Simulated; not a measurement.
# Quasiparticle gap of PdS2 (layers cut from the bulk crystal), part 2 of 2

How far does one-shot GW move the PBEsol gap of PdS2 (layers cut from the bulk crystal)?

PBEsol, then G0W0 on it, plane waves, PAW. Known limits of the many-body steps: finite bands, screening cutoff and k mesh; no spin-orbit coupling in G0W0; no spin polarisation; screening cutoff under 40 eV in some runs; crude mesh.

So far: The starting structure; Relaxing the structure.

## 3. Bands along the symmetry lines

Levels along a band path and on the mesh show where this functional puts the band edges.

This step: DFT, PBEsol, plane waves, PAW.

The cell differs from the one that the last finished run ended in (c 37.000 → 32.800 Å).

input.yaml reads:

```yaml
crystal:
  lattice:
    - [5.3959831651, 0.0, 0.0]
    - [0.0, 5.4861408946, 0.0]
    - [0.0, 0.0, 32.8]
  atoms:
    - { symbol: S, position: [0.3947201669, 0.8880918324, 0.4267730132] }
    - { symbol: S, position: [0.1052798331, 0.3880918324, 0.4267730132] }
    - { symbol: Pd, position: [0.4953912482, 0.5017520387, 0.4485558167] }
    - { symbol: Pd, position: [0.0046087518, 0.0017520387, 0.4485558167] }
    - { symbol: S, position: [0.6043545363, 0.1101561289, 0.4655518103] }
    - { symbol: S, position: [0.8956454637, 0.6101561289, 0.4655518103] }
    - { symbol: S, position: [0.1043545363, 0.1101561289, 0.5344481897] }
    - { symbol: S, position: [0.3956454637, 0.6101561289, 0.5344481897] }
    - { symbol: Pd, position: [0.5046087518, 0.0017520387, 0.5514441833] }
    - { symbol: Pd, position: [-0.0046087518, 0.5017520387, 0.5514441833] }
    - { symbol: S, position: [0.6052798331, 0.3880918324, 0.5732269868] }
    - { symbol: S, position: [0.8947201669, 0.8880918324, 0.5732269868] }
  periodic: [true, true, false]
kpoints:
  mp_grid: { grid: [4, 4, 1] }
  band_path:
    path: [[0, 0, 0], [0.5, 0, 0], [0.5, 0.5, 0], [0, 0.5, 0], [0, 0, 0]]
    npoints: 10
hamiltonian:
  xc: pbesol
scf:
  occupations: { method: fermi_dirac, width: 0.02 }
  n_extra_bands: 8
output:
  eigenvalues: true
  forces: true
  stress: true
  write_density: true
  write_potential: true
  elf: true
  volumetric_format: npy
```

Command:

```
dft run input.yaml --threads 4 --pin off --max-ram 17510MiB --backend cpu --events-out ev --progress --plain --runs-dir out
```

Numbers of over 12 decimals in the logs are rounded to 6 here.

Log:

```text
[...]
Crystal: 12 atoms, lattice volume = 970.982 Å³
Basis set: ecut = 420 eV, 18917 PW (Γ), exchange–correlation on 80×80×450 points (8 copies of the dense FFT grid, shifted against one another)
Bands: 68, of which v1, the nominal top of the filled ones, is band 60 counted from 1 (59 counted from 0)
Symmetry: 4 space group operations
[...]
k-points: 9 of 16 (time reversal used)
[...]
SCF iter   1: F=—  HF=-34709.498971 eV  |F-HF|=—  |Δ(HF+E_count)|=         —  Δρ=3.42e-3  dr2=1.04e-1  ethr=1.77e-3  ⟨swp⟩=17.9  Hψ=4711  notcnv=0
[...]
SCF iter   8: F=-34709.471805 eV  HF=-34709.471805 eV  |F-HF|=1.78e-8  |Δ(HF+E_count)|=   1.97e-7  Δρ=2.98e-6  dr2=5.35e-8  ethr=8.33e-11  ⟨swp⟩=21.7  Hψ=7999  notcnv=0
SCF 1 converged in 8 iterations: F = -34709.471805 eV  dr2 = 5.35e-8
[...]
NSCF: frozen V_eff on 41 k-points
SCF converged after 8 iterations
Free energy (F): -34709.471805 eV
[...]
Internal energy: -34709.471805 eV  (E = F + TS)
E sigma→0 (E₀):  -34709.471805 eV
Entropy (-TS):   -0.000000 eV (-0.000 meV/atom)
Fermi energy:    -4.751944 eV
[...]
--- Forces (eV/Å), atoms counted from 1 ---
  atom   1  S      0.00203672    -0.00055707    -0.07036926
  atom   2  S     -0.00203672    -0.00055707    -0.07036926
  atom   3  Pd    -0.00644352     0.00720338    -0.06710192
  atom   4  Pd     0.00644352     0.00720338    -0.06710192
  atom   5  S     -0.00077021    -0.00665096    -0.04167082
  atom   6  S      0.00077021    -0.00665096    -0.04167082
  atom   7  S     -0.00077021    -0.00665096     0.04167082
  atom   8  S      0.00077021    -0.00665096     0.04167082
  atom   9  Pd     0.00644352     0.00720338     0.06710192
  atom  10  Pd    -0.00644352     0.00720338     0.06710192
  atom  11  S     -0.00203672    -0.00055707     0.07036926
  atom  12  S      0.00203672    -0.00055707     0.07036926
  max |Σ_I F_I| component: 1.86e-5 eV/Å
--- 2D stress c σ (N/m, compression-positive) ---
        1.622584       0.000000       0.000000
        0.000000       1.574583       0.000000
        0.000000       0.000000       0.000000
  P = ½ c Tr σ = 1.5986 N/m
--- Band table (eV; the first three rows and the last of 9) ---
  k-point 0: bands = [... 56 lower, -6.3999, -6.0364, -5.9808, -5.0726, -3.6634, -3.6484, -3.4647, -3.0892, ... 4 higher]
  k-point 1: bands = [... 56 lower, -6.3884, -6.2230, -5.9030, -5.2247, -3.8545, -3.8537, -3.5885, -3.4809, ... 4 higher]
  k-point 2: bands = [... 56 lower, -5.8484, -5.8484, -5.7017, -5.7017, -3.8791, -3.8791, -3.8577, -3.8577, ... 4 higher]
  k-point 8: bands = [... 56 lower, -6.0772, -6.0772, -6.0772, -6.0772, -4.4045, -4.4045, -4.4045, -4.4045, ... 4 higher]
```

The job ended after 66 s (4 threads of Arm Neoverse V1, shared host; peak memory 2.8 GiB).

Reading the cycles: dr2 is the Hartree energy of the density residual (eV), the measure of convergence; HF is the Harris–Foulkes estimate of the energy, which meets the free energy F at convergence.

This step gave:

```
filled bands                    : 60
gap                             : 0.6227 eV
valence top at                  : Γ
conduction bottom at            : k = (0.400, 0.500, 0.000)
least direct gap                : 1.165 eV
cell height                     : 32.8 Å
thickness between outer atoms   : 4.804 Å
ionisation potential (top face) : 5.073 eV
electron affinity (top face)    : 4.450 eV
```

Over mesh and path the gap is 0.623 eV, from k = Γ to k = (0.400, 0.500, 0.000). The least direct gap found is 1.165 eV, at k = (0.300, 0.000, 0.000).

Electronic bands along the path, in eV, zero at the top of the highest nominally filled band:

| point | band 57 | band 58 | band 59 | band 60 | band 61 | band 62 | band 63 | band 64 |
| --- | --- | --- | --- | --- | --- | --- | --- | --- |
| Γ | -1.33 | -0.96 | -0.91 | 0.00 | 1.41 | 1.42 | 1.61 | 1.98 |
| X | -0.73 | -0.73 | -0.46 | -0.46 | 1.01 | 1.01 | 1.11 | 1.11 |
| S | -1.00 | -1.00 | -1.00 | -1.00 | 0.67 | 0.67 | 0.67 | 0.67 |
| Y | -0.78 | -0.78 | -0.63 | -0.63 | 1.19 | 1.19 | 1.21 | 1.21 |
| Γ | -1.33 | -0.96 | -0.91 | 0.00 | 1.41 | 1.42 | 1.61 | 1.98 |

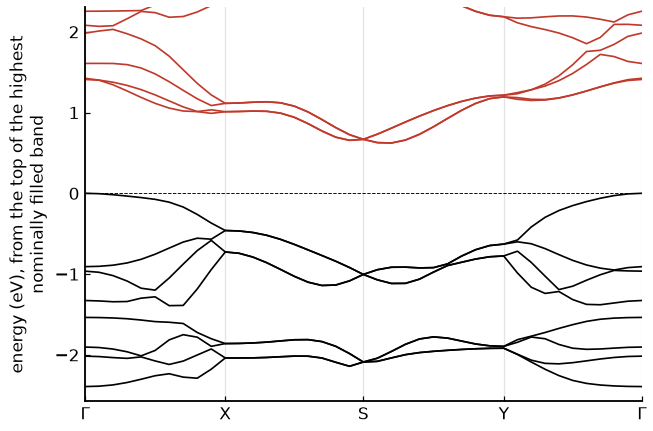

Electronic bands along the path; lines of filled and empty bands in two colours.

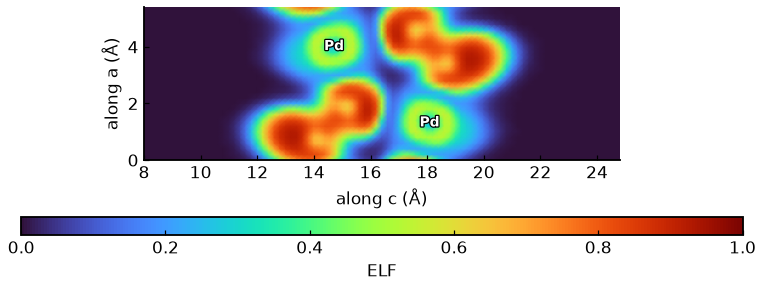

ELF in the ca plane at fractional y = 0.002, with atoms of Pd within 0.2 Å of it. It is the smooth field of the valence electrons, not physical close to the nuclei. The map starts off the cell's origin, so that atoms lie inside it. The far vacuum is left out of the map.

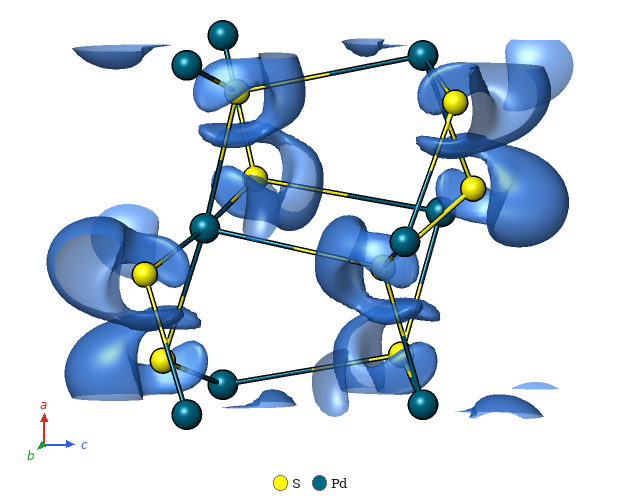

Surface of ELF = 0.85.

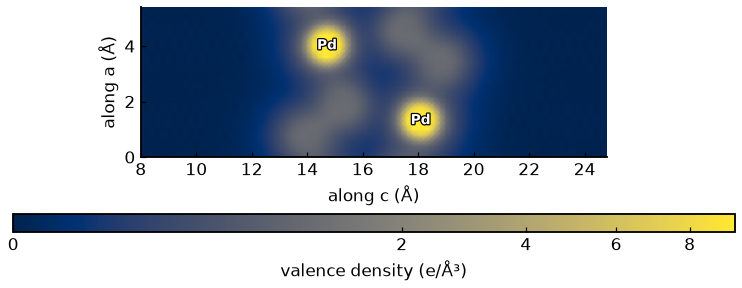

Valence density in the ca plane at fractional y = 0.002, with atoms of Pd within 0.2 Å of it. It is the smooth field of the valence electrons, not physical close to the nuclei. The map starts off the cell's origin, so that atoms lie inside it. The colour scale is stretched toward low values. The far vacuum is left out of the map.

## 4. G0W0 on the 2×2×1 mesh

G0W0 replaces the xc potential by a self-energy built once from the orbitals of the start. Levels are corrected in the window of bands that the input names, at points of the mesh.

This step: G0W0 on PBEsol, plane waves, PAW.

input.yaml, the sections that differ from step 3:

```yaml
kpoints:
  mp_grid: { grid: [2, 2, 1] }
scf:
  occupations: { method: fixed }
  convergence: { dr2_threshold: 1.0e-10 }
gw:
  n_empty_bands: 779
  ecut_chi: 50.0
  qp_bands: [v4, c4]
  qp_kpoints: band_edges
  screening: { model: contour_deformation }
# crystal, hamiltonian: as in step 3
# output: removed
```

Log:

```text
[...]
Crystal: 12 atoms, lattice volume = 970.982 Å³
Basis set: ecut = 420 eV, 18917 PW (Γ)
Bands: 72, of which v1, the nominal top of the filled ones, is band 60 counted from 1 (59 counted from 0)
Symmetry: 4 space group operations
[...]
k-points: 4
[...]
SCF iter   1: F=—  HF=-34709.177928 eV  |F-HF|=—  |Δ(HF+E_count)|=         —  Δρ=4.60e-3  dr2=1.91e-1  ethr=1.77e-3  ⟨swp⟩=7.5  Hψ=1563  notcnv=0  defer=36
[...]
SCF iter  11: F=-34709.134425 eV  HF=-34709.134425 eV  |F-HF|=5.53e-10  |Δ(HF+E_count)|=  4.95e-10  Δρ=5.60e-8  dr2=3.07e-11  ethr=1.00e-12  ⟨swp⟩=28.0  Hψ=1768  notcnv=0
SCF 1 converged in 11 iterations: F = -34709.134425 eV  dr2 = 3.07e-11
[...]
G₀W₀ screening: q 1/4
[... further progress lines ...]
SCF converged after 11 iterations
Free energy (F): -34709.134425 eV
[...]
Internal energy: -34709.134425 eV  (E = F + TS)
E sigma→0 (E₀):  -34709.134425 eV
Fermi energy:    -5.120138 eV
[...]
--- Band table (eV) ---
  k-point 0: bands = [... 56 lower, -6.4497, -6.1057, -6.0521, -5.1201, -3.7246, -3.7090, -3.4959, -3.1236, ... 8 higher]
  k-point 1: bands = [... 56 lower, -5.8963, -5.8963, -5.7452, -5.7452, -3.9374, -3.9374, -3.9177, -3.9177, ... 8 higher]
  k-point 2: bands = [... 56 lower, -5.8468, -5.8468, -5.5791, -5.5791, -4.1132, -4.1132, -4.0111, -4.0111, ... 8 higher]
  k-point 3: bands = [... 56 lower, -6.1225, -6.1225, -6.1225, -6.1225, -4.4825, -4.4825, -4.4825, -4.4825, ... 8 higher]
  ° read free of the cell's end (the report's vacuum.weakly_bound_levels)
--- G₀W₀: contour deformation, 7 samples at zero and on the imaginary axis and 1 off it, 4 q-points, 779 empty bands' worth ---
  eigenvalues of the whole cell's RPA ε∞ on this k-mesh (on a slab, of 1 + 4πα/V) = 1.1854, 5.4613, 6.1228; static W/v taken at q = 0 is 0.373296
  bands read: the sum over 839 bands ends inside a degenerate multiplet in 3 slots, whose members it reads at an even weight; the widest, k=3: bands 837 to 840 (counted from 1) at 3/4 each
  gw.qp_kpoints: band_edges: 4 of 4 stored k-points solved, in 1 pass; an edge of the gap read off the rows below is read off those points alone
    ik  band        ε_KS         Σx   Σc(E_QP)       V_xc       Z   E_QP_lin       E_QP  E_QP is
     0    57     -6.4497   -25.6458     3.8456   -21.8901  0.6615    -6.3604    -6.3598  root
     0    58     -6.1057   -26.2637     3.5825   -22.8137  0.6795    -5.9741    -5.9733  root
     0    59     -6.0521   -27.0868     3.6481   -23.6006  0.6781    -5.8916    -5.8903  root
     0    60     -5.1201   -23.3665     2.9837   -20.4959  0.6948    -5.0076    -5.0071  root
     0    61     -3.7246   -17.3150    -2.8670   -20.8916  0.6958    -2.9757    -3.0150  root
     0    62     -3.7090   -18.9484    -2.6198   -22.2899  0.6934    -2.9488    -2.9873  root
     0    63     -3.4959    -9.8189    -4.2118   -14.7351  0.6969    -2.7633    -2.7915  root
     0    64     -3.1236   -11.3094    -3.8985   -15.8874  0.7016    -2.4199    -2.4441  root
     1    57     -5.8963   -23.8691     3.1969   -20.7857  0.6825    -5.7831    -5.7828  root
     1    58     -5.8963   -23.8691     3.1969   -20.7857  0.6825    -5.7831    -5.7828  root
     1    59     -5.7452   -22.4195     2.9502   -19.5521  0.6935    -5.6627    -5.6623  root
     1    60     -5.7452   -22.4195     2.9502   -19.5521  0.6935    -5.6627    -5.6623  root
     1    61     -3.9374   -16.1693    -3.2206   -20.1436  0.6918    -3.1520    -3.1837  root
     1    62     -3.9374   -16.1693    -3.2206   -20.1436  0.6918    -3.1520    -3.1837  root
     1    63     -3.9177   -17.3819    -3.1260   -21.2943  0.6894    -3.0970    -3.1313  root
     1    64     -3.9177   -17.3819    -3.1260   -21.2943  0.6894    -3.0970    -3.1313  root
     2    57     -5.8468   -23.7448     3.2100   -20.6279  0.6849    -5.7539    -5.7537  root
     2    58     -5.8468   -23.7448     3.2100   -20.6279  0.6849    -5.7539    -5.7537  root
     2    59     -5.5791   -23.5533     3.0385   -20.6370  0.6927    -5.4575    -5.4569  root
     2    60     -5.5791   -23.5533     3.0385   -20.6370  0.6927    -5.4575    -5.4569  root
     2    61     -4.1132   -15.9366    -3.1801   -19.8736  0.6958    -3.3213    -3.3564  root
     2    62     -4.1132   -15.9366    -3.1801   -19.8736  0.6958    -3.3213    -3.3564  root
     2    63     -4.0111   -15.6220    -3.1026   -19.4488  0.6945    -3.2553    -3.2870  root
     2    64     -4.0111   -15.6220    -3.1026   -19.4488  0.6945    -3.2553    -3.2870  root
     3    57     -6.1225   -22.7372     3.2364   -19.5618  0.6788    -6.0619    -6.0615  root
     3    58     -6.1225   -22.7372     3.2364   -19.5618  0.6788    -6.0619    -6.0615  root
     3    59     -6.1225   -22.7372     3.2364   -19.5618  0.6788    -6.0619    -6.0615  root
     3    60     -6.1225   -22.7372     3.2364   -19.5618  0.6788    -6.0619    -6.0615  root
     3    61     -4.4825   -19.6525    -2.8772   -23.4071  0.6926    -3.5606    -3.6051  root
     3    62     -4.4825   -19.6525    -2.8772   -23.4071  0.6926    -3.5606    -3.6051  root
     3    63     -4.4825   -19.6525    -2.8772   -23.4071  0.6926    -3.5606    -3.6051  root
     3    64     -4.4825   -19.6525    -2.8772   -23.4071  0.6926    -3.5606    -3.6051  root
```

Run time: 7.7 min. Hardware: 4 threads; peak memory 12 GiB.

Numbers from this step:

- bands summed: 839
- plane waves in the screening matrix: 753
- q-points in the mesh: 4
- G0W0 gap over the corrected points: 1.402 eV
- k of the valence top: 0, 0, 0
- k of the conduction bottom: -0.5, -0.5, 0
- starting gap on the mesh: 0.6376 eV
- Z at the valence top: 0.6948
- Z at the conduction bottom: 0.6926
- least direct G0W0 gap over the corrected points: 1.992 eV

Over all 4 irreducible mesh points the G0W0 gap is 1.402 eV, from k = Γ to k = (-0.500, -0.500, 0.000). The PBEsol gap of this run on the mesh is 0.638 eV. The two states that bound the G0W0 gap lie that far apart at the start, so the correction of the gap is 1.402 − 0.638 = +0.764 eV. The start of this run differs from the step before in mesh (4×4×1 and 2×2×1).

Labels follow the order of the start: v1 is the top filled band, c1 the lowest empty one; levels that stay degenerate share a row, the window can cut a multiplet, doubted levels are not marked in this list, bands outside the window were not corrected, and the list may be a part of the corrected levels. Levels before and after the correction, in eV, zero at the valence-band top of each column:

|  | conduction bottom | valence top |
| --- | --- | --- |
| Kohn-Sham | 0.64 | 0.00 |
| G0W0 | 1.40 | 0.00 |

|  | level | occupation | energy (eV) |
| --- | --- | --- | --- |
| Kohn-Sham | Γ v3 | 2 | -0.986 |
| Kohn-Sham | Γ v2 | 2 | -0.932 |
| Kohn-Sham | Γ v1 | 2 | 0.000 |
| Kohn-Sham | Γ c1 | 0 | 1.396 |
| Kohn-Sham | Γ c2 | 0 | 1.411 |
| Kohn-Sham | Γ c3 | 0 | 1.624 |
| Kohn-Sham | (-0.5 -0.5 0) v3-v1 | 2 | -1.002 |
| Kohn-Sham | (-0.5 -0.5 0) c1-c3 | 0 | 0.638 |
| G0W0 | Γ v3 | 2 | -0.966 |
| G0W0 | Γ v2 | 2 | -0.883 |
| G0W0 | Γ v1 | 2 | 0.000 |
| G0W0 | Γ c1 | 0 | 1.992 |
| G0W0 | Γ c2 | 0 | 2.020 |
| G0W0 | Γ c3 | 0 | 2.216 |
| G0W0 | (-0.5 -0.5 0) v3-v1 | 2 | -1.054 |
| G0W0 | (-0.5 -0.5 0) c1-c3 | 0 | 1.402 |

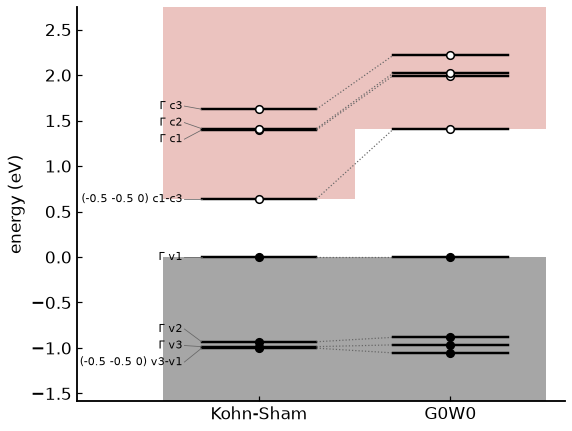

Levels before and after the correction. Shaded: valence and conduction bands. Filled marks are occupied levels, open marks empty ones.

The parts of the quasiparticle energy for the two states that bound the G0W0 gap, in eV on the run's own scale (QP = start + Σx + Σc − Vxc, with Σc at the quasiparticle energy):

| edge | k | band | start | Σx | Σc | Vxc | Z | QP |
| --- | --- | --- | --- | --- | --- | --- | --- | --- |
| valence top | Γ | 60 | −5.120 | −23.366 | 2.984 | −20.496 | 0.695 | −5.007 |
| conduction bottom | (-0.500, -0.500, 0.000) | 61 | −4.482 | −19.652 | −2.877 | −23.407 | 0.693 | −3.605 |

## 5. Side by side

Each gap is the least one over the points named; times are wall times on shared hosts, not benchmarks. A G0W0 time includes the run's own self-consistent start. Rows marked * are further runs, not shown as steps, whose inputs differ from the G0W0 step on the same start in the columns given; solver thresholds can differ too.

| level | mesh | files, cutoff | bands summed, screening | points | gap (eV) | valence top | conduction bottom | least direct gap (eV) | time |
| --- | --- | --- | --- | --- | --- | --- | --- | --- | --- |
| PBEsol | 4×4×1 | soft_2 PAW, 420 eV | - | mesh and path | 0.623 | Γ | (0.400, 0.500, 0.000) | 1.165 | 66 s |
| G0W0@PBEsol* | 2×2×1 | soft_2 PAW, 420 eV | 386, 28 eV | all 4 irreducible mesh points | 1.442 | Γ | (-0.500, -0.500, 0.000) | 2.003 | 2 min |
| G0W0@PBEsol | 2×2×1 | soft_2 PAW, 420 eV | 839, 50 eV | all 4 irreducible mesh points | 1.402 | Γ | (-0.500, -0.500, 0.000) | 1.992 | 7.7 min |

## 6. What came out

```json
{
 "PBEsol gap over mesh and path": "0.623 eV, from k = Γ to k = (0.400, 0.500, 0.000)",
 "G0W0@PBEsol gap over all 4 irreducible mesh points": "1.402 eV, from k = Γ to k = (-0.500, -0.500, 0.000)",
 "GW settings": "2×2×1 mesh, 779 empty bands, screening to 50 eV",
 "known limits": "finite bands, screening cutoff and k mesh; no spin-orbit coupling in G0W0; no spin polarisation; screening cutoff under 40 eV in some runs; crude mesh"
}
```

Over all 4 irreducible mesh points the G0W0 gap is 1.402 eV, from k = Γ to k = (-0.500, -0.500, 0.000). The PBEsol gap of this run on the mesh is 0.638 eV. The two states that bound the G0W0 gap lie that far apart at the start, so the correction of the gap is 1.402 − 0.638 = +0.764 eV. The valence state moves by −5.007 − (−5.120) = +0.113 eV and the conduction state by −3.605 − (−4.482) = +0.877 eV, on the run's own scale; with 386 bands the edge states move by +0.272 and +1.076 eV, so the split between the edges depends on the bands and cutoff. Over mesh and path, PBEsol puts the conduction bottom at k = (0.400, 0.500, 0.000), where no G0W0 correction was computed. The G0W0 gap over the whole zone is therefore not known from this run; at its settings it can only be equal to or under the 1.402 eV found, and no correction is carried over from another point. For the start itself the gap is 0.623 eV over mesh and path and 0.638 eV on the mesh of the G0W0 run, in runs that differ in mesh (4×4×1 and 2×2×1). From 386 bands and 28 eV to 839 bands and 50 eV the gap moves by 1.402 − 1.442 = −0.040 eV; bands and screening cutoff rise together, so their parts are not told apart. Two runs can't test a law of convergence, so the limit is not known. The G0W0 runs are scalar-relativistic. The runs have no spin polarisation, and the cell holds Pd; whether a magnetic state lies lower is not shown here. Where d states form a band edge, one-shot GW is known to depend on its start; the orbital character of the edges was not analysed here. No pair of G0W0 runs that differ in the mesh alone is shown (2×2×1 is a supercell whose nearest images lie 11 Å apart), so the error from the mesh is not known here. G0W0 is shown with one set of atomic data (soft_2 PAW), so the error from the files is not known here. A screening cutoff under 40 eV is crude: G0W0@PBEsol with 386 bands at 28 eV. The 2×2×1 mesh is crude for this cell: the images of its supercell lie only 11 Å apart. Failed or unusable runs on PBEsol in this series, left out of the table: PBEsol+SOC (4×4×1 mesh, soft_2 PAW files, 420 eV) reached its time limit after 5.2 min.

[Paths, hosts, dates, memory and timing lines, banners, echoed tables and standing remarks are left out of the program output.]

[Logs are printed without paths, hosts, clocks, repeated set-up lines and the standing remarks that a program may print on its own settings, such as how far it seeks lower states.]

[Runs of the session that timed out or met a known fault of the program may be left out.]

[Cells called generated may have been cut or substituted from an entry of the Crystallography Open Database or the Materials Project.]

[Hosts, paths, dates, database ids (printed as entryN), source tags and the programs' standing remarks are cut or masked in the printed files.]
